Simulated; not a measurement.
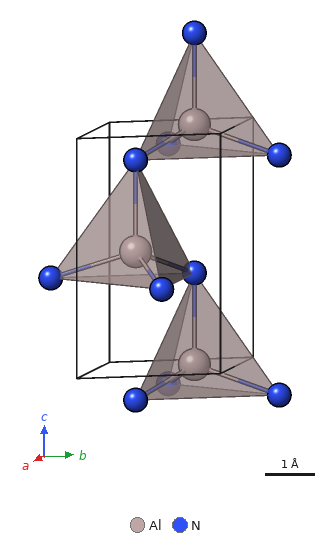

Fig. 1: The structure (polyhedral view of the cell of the calculation, seen slightly off an axis; polyhedra are completed across the faces of the cell).

## Single-point calculation of AlN

The run: single-point calculation of AlN (4 atoms in the cell). Method and program: DFT PBE, scalar-relativistic, plane waves, PAW, no spin polarisation.

The structure derives from a Materials Project entry.

Input file
```yaml
crystal:
  lattice:
    - [3.128588136, 0.0, 0.0]
    - [-1.564294068, 2.7094368037, 0.0]
    - [0.0, 0.0, 5.016955]
  atoms:
    - { symbol: Al, position: [0.66666667, 0.33333333, 0.499287] }
    - { symbol: Al, position: [0.33333333, 0.66666667, 0.999287] }
    - { symbol: "N", position: [0.66666667, 0.33333333, 0.880713] }
    - { symbol: "N", position: [0.33333333, 0.66666667, 0.380713] }
basis:
  ecutwfc: 420
kpoints:
  mp_grid: { grid: [6, 6, 4] }
hamiltonian:
  xc: pbe
scf:
  occupations: { method: gaussian, width: 0.1 }
output:
  forces: true
  stress: true
  eigenvalues: true
```

Launch command:
```bash
dft run input.yaml --threads 8 --pin off --max-ram 16384MiB --backend cpu --events-out ev --progress --plain --runs-dir out
```

Output
```
Engine: dft, aarch64-unknown-linux-gnu
Pseudopotentials: kind: paw
Pseudopotential: Al, paw, valence charge 3, recommended cutoff 420 eV (normal), Al.paw
Pseudopotential: N, paw, valence charge 5, recommended cutoff 420 eV (normal), N.paw
Functional definition: PBE
  parameter kappa = 0.804
  parameter beta = 0.06672455060314922
  exchange = pbe_x(kappa = kappa, mu = beta*pi^2/3)
  correlation = pbe_c(beta = beta)
Crystal: 4 atoms, lattice volume = 42.527 Å³
Basis set: ecut = 420 eV, 833 PW (Γ), exchange–correlation on 48×48×72 points (8 copies of the dense FFT grid, shifted against one another)
Bands: 12, of which v1, the nominal top of the filled ones, is band 8 counted from 1 (7 counted from 0)
Symmetry: 12 space group operations
Space group: P63mc (ITA 186), of the structure as read, at distance tolerance 3.5e-5 Å
k-points: 21 of 144 (time reversal used)
Non-local potential: Al, projectors of the file, l = 0: 2, l = 1: 2, l = 2: 1
Non-local potential: N, projectors of the file, l = 0: 2, l = 1: 2, l = 2: 1
PAW form: soft (Blöchl's): semilocal exchange-correlation on the pseudo side does not see the compensation charge
PAW one-centre angular grid: Al, 110 points (default); XC on 64 Gauss nodes
PAW one-centre angular grid: N, 110 points (default); XC on 64 Gauss nodes
Initial density: superposition of atomic densities (neutral atoms: chi_scale 0, normalization atom), corrected by the library's trained network
Initial wavefunctions: pseudopotential atomic-orbital guess
Functional: x = pbe(κ = 0.804, μ = 0.2195149727645171), c = pbe(β = 0.06672455060314922)
SCF iter   1: F=—  HF=-1848.506386 eV  |F-HF|=—  |Δ(HF+E_count)|=         —  Δρ=7.87e-4  dr2=1.11e-4  ethr=1.77e-3  ⟨swp⟩=5.2  Hψ=1588  notcnv=0
preconditioner: auto → none  [insulator: Δε(μ)=4.044 eV  Ē_g=12.990 eV  σ=0.100 eV  W_gap=1.00  n_scr=2 (ndim 8)  ℏωp=22.8 eV  f_vac=0.000  D(μ)=0.00/eV (n_scr^D=0)  ε∞_Penn≈4.1]
SCF iter   2: F=—  HF=-1848.506711 eV  |F-HF|=—  |Δ(HF+E_count)|=   3.26e-4  Δρ=3.89e-4  dr2=1.92e-5  ethr=6.97e-7  ⟨swp⟩=2.4  Hψ=579  notcnv=0
SCF iter   3: F=—  HF=-1848.506554 eV  |F-HF|=—  |Δ(HF+E_count)|=   1.57e-4  Δρ=5.35e-5  dr2=5.13e-7  ethr=1.20e-7  ⟨swp⟩=2.2  Hψ=415  notcnv=0
iter 4 did not close the SCF: its close was put off for the readings that it lacked (scf_convergence_deferred on its scf_iter line)
SCF iter   4: F=-1848.506556 eV  HF=-1848.506556 eV  |F-HF|=9.20e-9  |Δ(HF+E_count)|=   1.38e-6  Δρ=1.10e-5  dr2=2.10e-8  ethr=3.21e-9  ⟨swp⟩=2.1  Hψ=400  notcnv=0
iter 5 did not close the SCF: its close was put off for the readings that it lacked (scf_convergence_deferred on its scf_iter line)
SCF iter   5: F=-1848.506556 eV  HF=-1848.506556 eV  |F-HF|=1.54e-9  |Δ(HF+E_count)|=   1.22e-8  Δρ=3.16e-6  dr2=2.21e-9  ethr=1.31e-10  ⟨swp⟩=2.8  Hψ=457  notcnv=0
SCF iter   6: F=-1848.506556 eV  HF=-1848.506556 eV  |F-HF|=1.32e-11  |Δ(HF+E_count)|=  6.78e-10  Δρ=2.39e-7  dr2=9.55e-12  ethr=1.38e-11  ⟨swp⟩=1.9  Hψ=770  notcnv=0
SCF 1 converged in 6 iterations: F = -1848.506556 eV  dr2 = 9.55e-12
  greatest PAW one-centre occupation: 0.787 electrons in one spin orbital (limit 2), on the N atom at site 3 (counted from 0), in its partial waves of l = 0
```

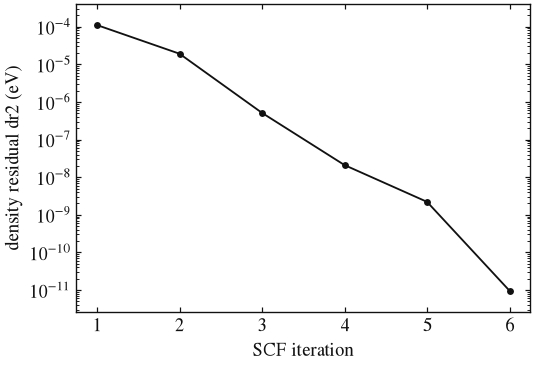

Fig. 2: Convergence of the self-consistent field: density residual dr2 against the SCF iteration. The residual falls at every step.

```
SCF converged after 6 iterations
Free energy (F): -1848.506556 eV
Harris-Foulkes:  -1848.506556 eV  (|F-HF|=1.32e-11)
Internal energy: -1848.506556 eV  (E = F + TS)
E sigma→0 (E₀):  -1848.506556 eV
Fermi energy:    8.977893 eV
--- Per-component energies (eV) ---
  E_band       = 28.035548
  E_kinetic    = 317.440747
  E_local      = -451.390833  (includes V_loc(G=0)·N_el)
  E_nonlocal   = 110.524164
  E_hartree    = 156.584960
  E_xc         = -203.282383
  E_vxc        = -215.421870  (∫ρ·V_xc dr)
  E_paw        = -1190.085670  (= ΣΔE_a)
  E_vpaw       = -46.286768  (= ΣTr[D̂ρ^β])
  E_aug_tail   = 0.000195  (compensation charges beyond the density's cutoff)
  E_ewald      = -588.297735
  E_smearing   = -0.000000  (= −TS)
  E_closure    = 0.000000  (closes the sum)
  Σ components = -1848.506556   (vs F -1848.506556, Δ=0.00e0)
--- Forces (eV/Å), atoms counted from 1 ---
  atom   1  Al     0.00000000     0.00000000    -0.00508847
  atom   2  Al    -0.00000000    -0.00000000    -0.00508847
  atom   3  N      0.00000000    -0.00000000     0.00507561
  atom   4  N     -0.00000000     0.00000000     0.00507561
  max |Σ_I F_I| component: 2.57e-5 eV/Å
--- Stress (GPa, compression-positive) ---
        0.273981       0.000000      -0.000000
        0.000000       0.273981      -0.000000
       -0.000000      -0.000000       0.188450
  P = ⅓ Tr σ = 0.2455 GPa (2.455 kbar)
--- Band table (eV; the first three rows and the last of 21) ---
  k-point 0: bands = ["-8.1055", "-6.0249", "1.0538", "6.1164", "6.1164", "6.7553", "6.7553", "6.9544", "11.0013", "13.4836", "17.4172", "18.0043"]
  k-point 1: bands = ["-7.8746", "-6.4412", "1.8307", "5.7520", "6.2051", "6.2051", "6.6572", "6.6572", "11.9714", "13.5971", "17.0874", "17.9762"]
  k-point 2: bands = ["-7.2413", "-7.2413", "3.6563", "3.6563", "6.4267", "6.4267", "6.4267", "6.4267", "13.2750", "13.2750", "17.1414", "17.1414"]
  k-point 20: bands = ["-5.6321", "-5.6321", "2.1849", "2.1849", "3.1740", "3.1740", "6.1689", "6.1689", "14.3127", "14.3127", "14.6773", "14.6773"]
```

Results in brief

| quantity | value |
| --- | --- |
| outcome | converged |
| space group (tolerance 0.01 Å) | P6₃mc (186) |
| electrons treated | 16 |
| free energy | −1848.5066 eV |
| Fermi energy | 8.978 eV |
| gap on the k-point mesh | 4.05 eV |
| pressure | 0.25 GPa |
| largest force (length of the vector) | 0.005 eV/Å |
| hardware | 8 threads of Arm Neoverse V1, 24 GiB of memory available, shared host |
| peak memory | 0.31 GiB |

Run time: the PBE single point behind this (4 atoms in its input) took 0.37 s (wall time) on 8 threads of Arm Neoverse V1. The machine was shared, and the program was a development build.
